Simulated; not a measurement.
# The false plateau in GW convergence: ZrTiO4 (P2_12_12)

Wanted: the G0W0 gap of ZrTiO4 (P2_12_12) over a grid of bands and cutoffs.

Method: G0W0 on LDA, plane waves, PAW; PAW set soft_1.

**1. Starting point**

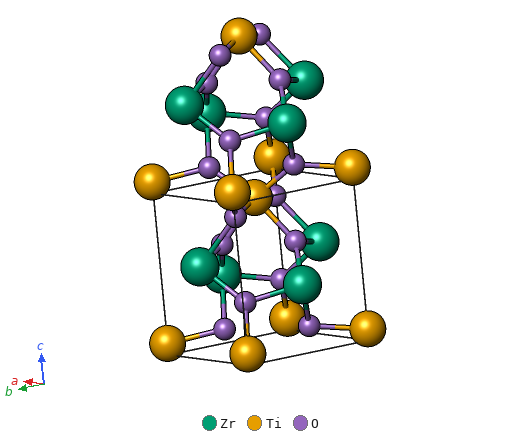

The starting structure, seen from a free direction (zirconium teal, titanium orange, oxygen purple). 1×1×2 cells are drawn. Some periodic images of atoms are drawn too.

Structure file:

```cif
data_structure
_symmetry_space_group_name_H-M 'P 1'
_symmetry_Int_Tables_number 1
_cell_length_a 4.7427
_cell_length_b 5.1038
_cell_length_c 5.6507
_cell_angle_alpha 90.000
_cell_angle_beta 90.000
_cell_angle_gamma 90.000
_cell_volume 136.78
loop_
_atom_site_label
_atom_site_type_symbol
_atom_site_fract_x
_atom_site_fract_y
_atom_site_fract_z
_atom_site_occupancy
Zr1 Zr 0.00000 0.50000 0.42203 1
Zr2 Zr 0.50000 0.00000 0.57797 1
Ti3 Ti 0.00000 0.00000 0.07107 1
Ti4 Ti 0.50000 0.50000 0.92893 1
O5 O 0.73671 0.17689 0.87517 1
O6 O 0.76329 0.67689 0.12483 1
O7 O 0.23671 0.32311 0.12483 1
O8 O 0.26329 0.82311 0.87517 1
O9 O 0.28320 0.33981 0.64871 1
O10 O 0.21680 0.83981 0.35129 1
O11 O 0.78320 0.16019 0.35129 1
O12 O 0.71680 0.66019 0.64871 1
```

The cell and positions are those that the Materials Project relaxed with its own functionals (PBE, PBE+U or r2SCAN), kept fixed.

**2. 109 empty bands, screening to 50 eV**

G0W0 replaces the xc potential by the self-energy, built once from these orbitals. Only a window of levels is corrected, while the sums run over the empty bands that the input names. This step takes PAW set soft_1 files.

Input file input.yaml:

```yaml
crystal:
  lattice:
    - [4.74274337, 0.0, 0.0]
    - [0.0, 5.10380047, 0.0]
    - [0.0, 0.0, 5.65073233]
  atoms:
    - { symbol: Zr, position: [0.0, 0.5, 0.42203222] }
    - { symbol: Zr, position: [0.5, 0.0, 0.57796778] }
    - { symbol: Ti, position: [0.0, 0.0, 0.07107427] }
    - { symbol: Ti, position: [0.5, 0.5, 0.92892573] }
    - { symbol: O, position: [0.73671485, 0.17688986, 0.87517424] }
    - { symbol: O, position: [0.76328515, 0.67688986, 0.12482576] }
    - { symbol: O, position: [0.23671485, 0.32311014, 0.12482576] }
    - { symbol: O, position: [0.26328515, 0.82311014, 0.87517424] }
    - { symbol: O, position: [0.28320287, 0.33981253, 0.64871139] }
    - { symbol: O, position: [0.21679713, 0.83981253, 0.35128861] }
    - { symbol: O, position: [0.78320287, 0.16018747, 0.35128861] }
    - { symbol: O, position: [0.71679713, 0.66018747, 0.64871139] }
kpoints:
  mp_grid: { grid: [2, 2, 2] }
hamiltonian:
  xc: lda
  pseudopotentials: { kind: paw, paw: { folder: soft_1 }, xc_functional: pbe }
scf:
  occupations: { method: fixed }
gw:
  n_empty_bands: 109
  ecut_chi: 50
  qp_bands: [v4, c4]
  qp_kpoints: band_edges
  screening: { model: contour_deformation }
```

Started as:

```
dft run input.yaml --threads 2 --pin off --max-ram 92160MiB --backend cuda --events-out ev --progress --plain --runs-dir out --devices 1 --max-vram 13GiB
```

Numbers of over 12 decimals in the logs are rounded to 6 here.

Output:

```text
GPUs: using 1 of 1 available (devices: 1).
Engine: dft, x86_64-unknown-linux-gnu
Pseudopotentials: kind: paw
Pseudopotential: Zr, paw, valence charge 12, recommended cutoff 420 eV (normal), soft_1/Zr.paw
Pseudopotential: Ti, paw, valence charge 12, recommended cutoff 420 eV (normal), soft_1/Ti.paw
Pseudopotential: O, paw, valence charge 6, recommended cutoff 420 eV (normal), soft_1/O.paw
Functional definition: SPW92
  exchange = slater_x
  correlation = pw_c
device memory: the entry about to start is reckoned to put 1.7 GiB on a device that reports 65.6 GiB free (of which the cap on the GPU budget leaves the run 13.0 GiB)
GPU FFT provider: cuFFT
GPU libraries: cuBLAS 13.8.2, cuFFT 12.4.0, cuSOLVER 12.3.4
Crystal: 12 atoms, lattice volume = 136.782 Å³
Basis set: ecut = 420 eV, 2673 PW (Γ)
Bands: 60, of which v1, the nominal top of the filled ones, is band 48 counted from 1 (47 counted from 0)
Symmetry: 4 space group operations
Space group: P21212 (ITA 18), of the structure as read, at distance tolerance 5.2e-5 Å
k-points: 8
Non-local potential: Zr, projectors of the file, l = 0: 3, l = 1: 2, l = 2: 2, l = 3: 1
Non-local potential: Ti, projectors of the file, l = 0: 3, l = 1: 2, l = 2: 3, l = 3: 1
Non-local potential: O, projectors of the file, l = 0: 2, l = 1: 2, l = 2: 1
PAW form: soft (Blöchl's): semilocal exchange-correlation on the pseudo side does not see the compensation charge
PAW frozen core: Zr, regenerated for the run's functional, and the local potential with it (the file was generated under x = pbe(κ = 0.804, μ = 0.219515), c = pbe(β = 0.066725))
PAW frozen core: Ti, regenerated for the run's functional, and the local potential with it (the file was generated under x = pbe(κ = 0.804, μ = 0.219515), c = pbe(β = 0.066725))
PAW frozen core: O, regenerated for the run's functional, and the local potential with it (the file was generated under x = pbe(κ = 0.804, μ = 0.219515), c = pbe(β = 0.066725))
PAW one-centre angular grid: Zr, 590 points (default); XC on 64 Gauss nodes
PAW one-centre angular grid: Ti, 590 points (default); XC on 64 Gauss nodes
PAW one-centre angular grid: O, 110 points (default); XC on 64 Gauss nodes
Initial density: superposition of atomic densities (chi_scale 0.1, normalization cell, long waves kept (reshape's long-wave potential 0.06 eV rms))
Initial wavefunctions: pseudopotential atomic-orbital guess
GPU buffer pool allocated for 46080 grid points (all kernels)
GPU transforms: local potential and band sums: pruned to the plane-wave sphere, on 32×36×40
Functional: x = slater, c = lda
SCF iter   1: F=—  HF=-17517.770830 eV  |F-HF|=—  |Δ(HF+E_count)|=         —  Δρ=5.67e-2  dr2=4.55e0  ethr=3.10e-3  ⟨swp⟩=3.4  Hψ=1424  notcnv=0  defer=38
preconditioner: auto → Resta (q_TF=auto, 2.572 Å⁻¹)  ε∞=5.3  [insulator: Δε(μ)=2.920 eV  Ē_g=13.421 eV  n_scr=34 (ndim 8)  ℏωp=27.7 eV  f_vac=0.000  ε∞_Penn≈5.3]
SCF iter   2: F=—  HF=-17517.146432 eV  |F-HF|=—  |Δ(HF+E_count)|=   6.24e-1  Δρ=3.27e-2  dr2=1.16e0  ethr=3.10e-3  ⟨swp⟩=2.4  Hψ=828  notcnv=0  defer=47
SCF iter   3: F=—  HF=-17516.979978 eV  |F-HF|=—  |Δ(HF+E_count)|=   1.66e-1  Δρ=1.96e-2  dr2=6.07e-1  ethr=1.21e-3  ⟨swp⟩=2.0  Hψ=676  notcnv=0  defer=49
SCF iter   4: F=—  HF=-17516.874240 eV  |F-HF|=—  |Δ(HF+E_count)|=   1.06e-1  Δρ=6.72e-3  dr2=6.27e-2  ethr=6.32e-4  ⟨swp⟩=2.0  Hψ=751  notcnv=0  defer=59
SCF iter   5: F=—  HF=-17516.866661 eV  |F-HF|=—  |Δ(HF+E_count)|=   7.58e-3  Δρ=2.62e-3  dr2=7.69e-3  ethr=6.53e-5  ⟨swp⟩=2.2  Hψ=685  notcnv=0  defer=80
SCF iter   6: F=—  HF=-17516.866894 eV  |F-HF|=—  |Δ(HF+E_count)|=   2.33e-4  Δρ=6.08e-4  dr2=5.70e-4  ethr=8.01e-6  ⟨swp⟩=2.5  Hψ=729  notcnv=0  defer=80
SCF iter   7: F=—  HF=-17516.866983 eV  |F-HF|=—  |Δ(HF+E_count)|=   8.93e-5  Δρ=1.91e-4  dr2=5.50e-5  ethr=5.94e-7  ⟨swp⟩=2.0  Hψ=625  notcnv=0  defer=80
[...]
k-point 2: bands = [... 44 lower, 8.2187, 8.2187, 8.4812, 8.4812, 11.3928, 11.3928, 12.2346, 12.2346, ... 8 higher]
  k-point 7: bands = [... 44 lower, 7.8894, 7.8894, 7.9188, 7.9188, 11.7864, 11.7864, 11.8253, 11.8253, ... 8 higher]
--- G₀W₀: contour deformation, 6 samples at zero and on the imaginary axis and 1 off it, 8 q-points, 109 empty bands' worth ---
  eigenvalues of the whole cell's RPA ε∞ on this k-mesh (on a slab, of 1 + 4πα/V) = 5.9244, 6.5810, 6.7875; static W/v taken at q = 0 is 0.154538
  bands read: the sum over 157 bands ends inside a degenerate multiplet in 6 slots, whose members it reads at an even weight; the widest, k=2: bands 157 to 158 (counted from 1) at 1/2 each
  gw.qp_kpoints: band_edges: 8 of 8 stored k-points solved, in 1 pass; an edge of the gap read off the rows below is read off those points alone
  `?` marks the rows in doubt; gw_qp.tsv's column doubts and the gw_qp event give each row's grounds
    ik  band        ε_KS         Σx   Σc(E_QP)       V_xc       Z   E_QP_lin       E_QP  E_QP is
     0    45      8.1738   -25.8516     4.7995   -21.2349  0.7372     8.3560     8.3566  root
     0    46      8.3120   -25.6281     5.0136   -20.6759  0.7344     8.3733     8.3734  root
     0    47      8.5797   -25.8278     5.1201   -20.7612  0.7380     8.6332     8.6333  root
     0    48      8.6319   -25.7071     4.9317   -20.9337  0.7295     8.7896     8.7901  root
     0    49     11.2934   -13.2612    -6.8229   -22.2356  0.7245    13.5862    13.4450  root ?
     0    50     11.6139   -13.7267    -6.6400   -22.4512  0.7200    13.8432    13.6984  root ?
     0    51     11.6778   -13.5824    -6.2754   -21.9230  0.7297    13.8685    13.7430  root ?
     0    52     12.1843   -14.4348    -6.7557   -23.2319  0.7069    14.3979    14.2257  root ?
     1    45      7.7204   -26.2409     5.1865   -21.0992  0.7366     7.7651     7.7652  root
     1    46      7.7817   -25.3013     4.9731   -20.4572  0.7260     7.9104     7.9107  root
     1    47      8.4861   -25.6357     5.0334   -20.7167  0.7280     8.6002     8.6005  root
     1    48      8.5785   -25.8245     5.0127   -20.8956  0.7368     8.6621     8.6623  root
     1    49     11.3696   -13.3989    -6.7968   -22.3356  0.7229    13.6516    13.5095  root ?
     1    50     11.8181   -14.3805    -6.5771   -23.0167  0.7133    14.0343    13.8772  root ?
     1    51     11.9626   -14.3339    -6.2972   -22.6970  0.7214    14.1652    14.0285  root ?
     1    52     12.1276   -13.5191    -6.5061   -22.0772  0.7216    14.3232    14.1796  root ?
     2    45      8.2187   -25.3067     4.7828   -20.6908  0.7307     8.3850     8.3855  root
     2    46      8.2187   -25.3067     4.7828   -20.6908  0.7307     8.3850     8.3855  root
     2    47      8.4812   -25.7873     5.0474   -20.8261  0.7347     8.5673     8.5675  root
     2    48      8.4812   -25.7873     5.0474   -20.8261  0.7347     8.5673     8.5675  root
     2    49     11.3928   -13.3321    -6.4980   -21.9007  0.7272    13.5902    13.4633  root ?
     2    50     11.3928   -13.3321    -6.4980   -21.9007  0.7272    13.5902    13.4633  root ?
     2    51     12.2346   -14.1735    -6.5796   -22.7997  0.7125    14.4421    14.2811  root ?
     2    52     12.2346   -14.1735    -6.5796   -22.7997  0.7125    14.4421    14.2811  root ?
     3    45      8.1828   -25.3677     5.0297   -20.3986  0.7307     8.2433     8.2434  root
     3    46      8.1828   -25.3677     5.0297   -20.3986  0.7307     8.2433     8.2434  root
[...]
3    49     11.5198   -13.7378    -6.5540   -22.3731  0.7215    13.7376    13.6010  root ?
     3    50     11.5198   -13.7378    -6.5540   -22.3731  0.7215    13.7376    13.6010  root ?
[...]
6    48      8.2929   -25.6760     5.0859   -20.6661  0.7319     8.3688     8.3690  root
[...]
6    52     11.9019   -13.7222    -6.5328   -22.3394  0.7225    14.1269    13.9864  root ?
     7    45      7.8894   -25.4648     4.9727   -20.5803  0.7300     7.9775     7.9777  root
     7    46      7.8894   -25.4648     4.9727   -20.5803  0.7300     7.9775     7.9777  root
     7    47      7.9188   -25.1897     5.0498   -20.2084  0.7264     7.9873     7.9874  root
     7    48      7.9188   -25.1897     5.0498   -20.2084  0.7264     7.9873     7.9874  root
     7    49     11.7864   -13.7080    -6.7564   -22.5345  0.7171    14.0130    13.8564  root ?
     7    50     11.7864   -13.7080    -6.7564   -22.5345  0.7171    14.0130    13.8564  root ?
     7    51     11.8253   -13.6414    -6.5154   -22.2203  0.7221    14.0358    13.8888  root ?
     7    52     11.8253   -13.6414    -6.5154   -22.2203  0.7221    14.0358    13.8888  root ?
[key lines of the parts left out:]
SCF converged after 10 iterations
Free energy (F): -17516.866995 eV
Fermi energy:    8.631895 eV
```

The job ended after 11 s (1 × NVIDIA H100 80GB HBM3 (shared by 6 runs) with 2 threads of AMD EPYC 7R13 (Zen 3), shared host; peak memory 1.2 GiB).

Numbers from this step:

| Item | Value |
| --- | --- |
| bands summed | 157 |
| RPA ε∞ on this mesh (eigenvalues) | 5.924, 6.581, 6.787 |
| plane waves in the screening matrix | 111 |
| q-points in the mesh | 8 |
| G0W0 gap on the mesh | 4.655 eV |
| k of the valence top | 0, 0, 0 |
| k of the conduction bottom | 0, 0, 0 |
| starting gap on the mesh | 2.662 eV |
| Z at the valence top | 0.7295 |
| Z at the conduction bottom | 0.7245 |
| least direct G0W0 gap on the computed points | 4.655 eV |

The gap on the mesh goes from 2.66 eV to 4.65 eV, a correction of +1.99 eV. The program marks an edge row as in doubt. Between the two edge states, bare exchange in place of the xc potential would open the gap by 13.75 eV, and correlation takes back 11.75 eV.

**3. 570 empty bands, screening to 50 eV**

input.yaml, as its differences from that of step 2:

```diff
@@ -26,3 +26,3 @@
 gw:
-  n_empty_bands: 109
+  n_empty_bands: 570
   ecut_chi: 50
```

Output:

```text
GPUs: using 1 of 1 available (devices: 1).
[...]
GPU FFT provider: cuFFT
GPU libraries: cuBLAS 13.8.2, cuFFT 12.4.0, cuSOLVER 12.3.4
Crystal: 12 atoms, lattice volume = 136.782 Å³
Basis set: ecut = 420 eV, 2673 PW (Γ)
Bands: 60, of which v1, the nominal top of the filled ones, is band 48 counted from 1 (47 counted from 0)
Symmetry: 4 space group operations
[...]
k-points: 8
[...]
6    50     11.8055   -13.6087    -7.1066   -22.4919  0.7181    13.6820    13.5819  root ?
[...]
7    49     11.7864   -13.7080    -7.0528   -22.5345  0.7183    13.6586    13.5600  root
     7    50     11.7864   -13.7080    -7.0528   -22.5345  0.7183    13.6586    13.5600  root
     7    51     11.8253   -13.6414    -6.8193   -22.2203  0.7232    13.6759    13.5849  root
     7    52     11.8253   -13.6414    -6.8193   -22.2203  0.7232    13.6759    13.5849  root
[key lines of the parts left out:]
SCF converged after 10 iterations
Free energy (F): -17516.866995 eV
Fermi energy:    8.631895 eV
```

Elapsed: 22 s, on 1 × NVIDIA H100 80GB HBM3 (shared by 6 runs) with 2 threads; peak memory 1.5 GiB; 32 s of CPU time.

Numbers from this step:

* bands summed: 618
* RPA ε∞ on this mesh (eigenvalues): 5.938, 6.596, 6.804
* plane waves in the screening matrix: 111
* G0W0 gap on the mesh: 4.579 eV
* k of the valence top: 0, 0, 0
* k of the conduction bottom: 0, 0, 0
* starting gap on the mesh: 2.662 eV
* least direct G0W0 gap on the computed points: 4.579 eV

Against the run with 2×2×2 mesh, 109 empty bands, screening to 50 eV, PAW set soft_1 files, the gap moves by −0.08 eV.

**4. 310 empty bands, screening to 100 eV**

Bands and screening cutoff are moved together, since each hides the error of the other.

input.yaml, as its differences from that of step 3:

```diff
@@ -26,4 +26,4 @@
 gw:
-  n_empty_bands: 570
-  ecut_chi: 50
+  n_empty_bands: 310
+  ecut_chi: 100
   qp_bands: [v4, c4]
```

Output:

```text
GPUs: using 1 of 1 available (devices: 1).
[...]
GPU FFT provider: cuFFT
GPU libraries: cuBLAS 13.8.2, cuFFT 12.4.0, cuSOLVER 12.3.4
Crystal: 12 atoms, lattice volume = 136.782 Å³
Basis set: ecut = 420 eV, 2673 PW (Γ)
Bands: 60, of which v1, the nominal top of the filled ones, is band 48 counted from 1 (47 counted from 0)
Symmetry: 4 space group operations
[...]
k-points: 8
[...]
0    52     12.1843   -14.4348    -7.1760   -23.2319  0.6991    13.8982    13.8055  root
[...]
7    49     11.7864   -13.7080    -7.1889   -22.5345  0.7099    13.5061    13.4239  root
     7    50     11.7864   -13.7080    -7.1889   -22.5345  0.7099    13.5061    13.4239  root
     7    51     11.8253   -13.6414    -6.9511   -22.2203  0.7155    13.5286    13.4531  root
     7    52     11.8253   -13.6414    -6.9511   -22.2203  0.7155    13.5286    13.4531  root
[key lines of the parts left out:]
SCF converged after 10 iterations
Free energy (F): -17516.866995 eV
Fermi energy:    8.631895 eV
```

Wall time 16 s (1 × NVIDIA H100 80GB HBM3 (shared by 6 runs) with 2 threads); peak memory 1.4 GiB; 10 s of CPU time.

The G0W0 gap on the mesh is 4.425 eV.

**5. 1613 empty bands, screening to 100 eV**

input.yaml, as its differences from that of step 4:

```diff
@@ -26,3 +26,3 @@
 gw:
-  n_empty_bands: 310
+  n_empty_bands: 1613
   ecut_chi: 100
```

Output:

```text
GPUs: using 1 of 1 available (devices: 1).
[...]
GPU FFT provider: cuFFT
GPU libraries: cuBLAS 13.8.2, cuFFT 12.4.0, cuSOLVER 12.3.4
Crystal: 12 atoms, lattice volume = 136.782 Å³
Basis set: ecut = 420 eV, 2673 PW (Γ)
Bands: 60, of which v1, the nominal top of the filled ones, is band 48 counted from 1 (47 counted from 0)
Symmetry: 4 space group operations
[...]
k-points: 8
[...]
0    52     12.1843   -14.4348    -7.3742   -23.2319  0.6991    13.6719    13.6072  root
[...]
7    49     11.7864   -13.7080    -7.3900   -22.5345  0.7099    13.2813    13.2229  root
     7    50     11.7864   -13.7080    -7.3900   -22.5345  0.7099    13.2813    13.2229  root
     7    51     11.8253   -13.6414    -7.1532   -22.2203  0.7154    13.3048    13.2511  root
     7    52     11.8253   -13.6414    -7.1532   -22.2203  0.7154    13.3048    13.2511  root
[key lines of the parts left out:]
SCF converged after 10 iterations
Free energy (F): -17516.866995 eV
Fermi energy:    8.631895 eV
```

It took 69 s on 1 × NVIDIA H100 80GB HBM3 (shared by 6 runs) with 2 threads; peak memory 2.8 GiB.

The G0W0 gap on the mesh is 4.386 eV.

**6. 109 empty bands, screening to 150 eV**

input.yaml, as its differences from that of step 5:

```diff
@@ -26,4 +26,4 @@
 gw:
-  n_empty_bands: 1613
-  ecut_chi: 100
+  n_empty_bands: 109
+  ecut_chi: 150
   qp_bands: [v4, c4]
```

Output:

```text
GPUs: using 1 of 1 available (devices: 1).
[...]
GPU FFT provider: cuFFT
GPU libraries: cuBLAS 13.8.2, cuFFT 12.4.0, cuSOLVER 12.3.4
Crystal: 12 atoms, lattice volume = 136.782 Å³
Basis set: ecut = 420 eV, 2673 PW (Γ)
Bands: 60, of which v1, the nominal top of the filled ones, is band 48 counted from 1 (47 counted from 0)
Symmetry: 4 space group operations
[...]
k-points: 8
[...]
7    48      7.9188   -25.1897     5.1829   -20.2084  0.7143     8.1196     8.1204  root
     7    49     11.7864   -13.7080    -6.8108   -22.5345  0.7057    13.9545    13.8020  root ?
     7    50     11.7864   -13.7080    -6.8108   -22.5345  0.7057    13.9545    13.8020  root ?
     7    51     11.8253   -13.6414    -6.5602   -22.2203  0.7119    13.9855    13.8440  root ?
     7    52     11.8253   -13.6414    -6.5602   -22.2203  0.7119    13.9855    13.8440  root ?
[key lines of the parts left out:]
SCF converged after 10 iterations
Free energy (F): -17516.866995 eV
Fermi energy:    8.631895 eV
```

Elapsed: 13 s, on 1 × NVIDIA H100 80GB HBM3 (shared by 6 runs) with 2 threads; peak memory 1.5 GiB; 16 s of CPU time.

The G0W0 gap on the mesh is 4.476 eV.

**7. 570 empty bands, screening to 150 eV**

input.yaml, as its differences from that of step 6:

```diff
@@ -26,3 +26,3 @@
 gw:
-  n_empty_bands: 109
+  n_empty_bands: 570
   ecut_chi: 150
```

Output:

```text
GPUs: using 1 of 1 available (devices: 1).
[...]
GPU FFT provider: cuFFT
GPU libraries: cuBLAS 13.8.2, cuFFT 12.4.0, cuSOLVER 12.3.4
Crystal: 12 atoms, lattice volume = 136.782 Å³
Basis set: ecut = 420 eV, 2673 PW (Γ)
Bands: 60, of which v1, the nominal top of the filled ones, is band 48 counted from 1 (47 counted from 0)
Symmetry: 4 space group operations
[...]
k-points: 8
[...]
0    52     12.1843   -14.4348    -7.3742   -23.2319  0.6954    13.6751    13.6073  root
[...]
7    49     11.7864   -13.7080    -7.3820   -22.5345  0.7066    13.2922    13.2308  root
     7    50     11.7864   -13.7080    -7.3820   -22.5345  0.7066    13.2922    13.2308  root
     7    51     11.8253   -13.6414    -7.1452   -22.2203  0.7125    13.3150    13.2590  root
     7    52     11.8253   -13.6414    -7.1452   -22.2203  0.7125    13.3150    13.2590  root
[key lines of the parts left out:]
SCF converged after 10 iterations
Free energy (F): -17516.866995 eV
Fermi energy:    8.631895 eV
```

The job ended after 19 s (1 × NVIDIA H100 80GB HBM3 (shared by 6 runs) with 2 threads; peak memory 1.7 GiB; 21 s of CPU time).

The G0W0 gap on the mesh is 4.417 eV.

[end of part 1 of 2]

[Paths, hosts, dates, memory and timing lines, banners, echoed tables and standing remarks are left out of the program output.]

[Logs are printed without paths, hosts, clocks, repeated set-up lines and the standing remarks that a program may print on its own settings, such as how far it seeks lower states.]

[Runs of the session that timed out or met a known fault of the program may be left out.]

[Cells called generated may have been cut or substituted from an entry of the Crystallography Open Database or the Materials Project.]

[Hosts, paths, dates, database ids (printed as entryN), source tags and the programs' standing remarks are cut or masked in the printed files.]
